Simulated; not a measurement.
# Ta₂H: crystal structure

Ta₂H in the orthorhombic space group C222; a = 3.380 Å, b = 4.733 Å and c = 4.754 Å. Cell and atoms were relaxed with PBEsol.

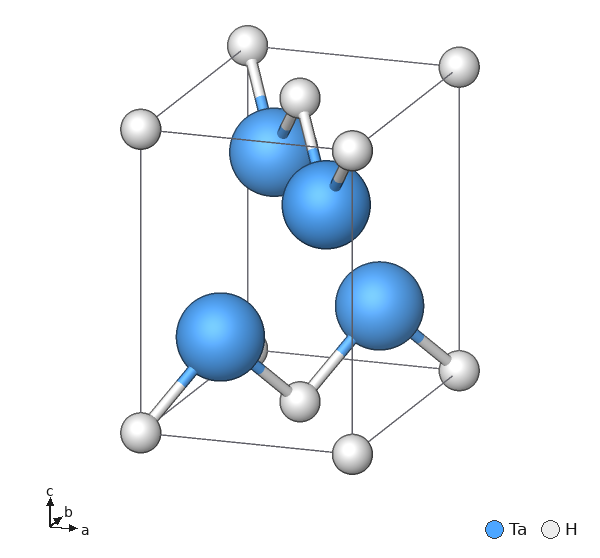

An atom on a face belongs half to this cell, one on an edge a quarter and one at a corner an eighth, since the neighbouring cells share it. That gives:

| element | place | drawn | share of each | atoms |
| --- | --- | --- | --- | --- |
| Ta | inside | 4 | 1 | 4 |
| H | at a corner | 8 | 1/8 | 1 |
| H | on a face | 2 | 1/2 | 1 |

So the cell holds 4 Ta and 2 H, which is two formula units of Ta₂H.

Its volume is 76.05 Å³ and the atoms in it weigh 725.81 u, so the density is 725.81 × 1.6605 / 76.05 = 15.85 g/cm³.

Whether Ta₂H takes this structure at room conditions isn't tested here.

Run time: 17 s on 4 threads of Arm Neoverse V2, shared host (cell relaxation, PBEsol, Ta2H, 3 atoms, k-mesh 12×12×8, cutoff 420 eV).
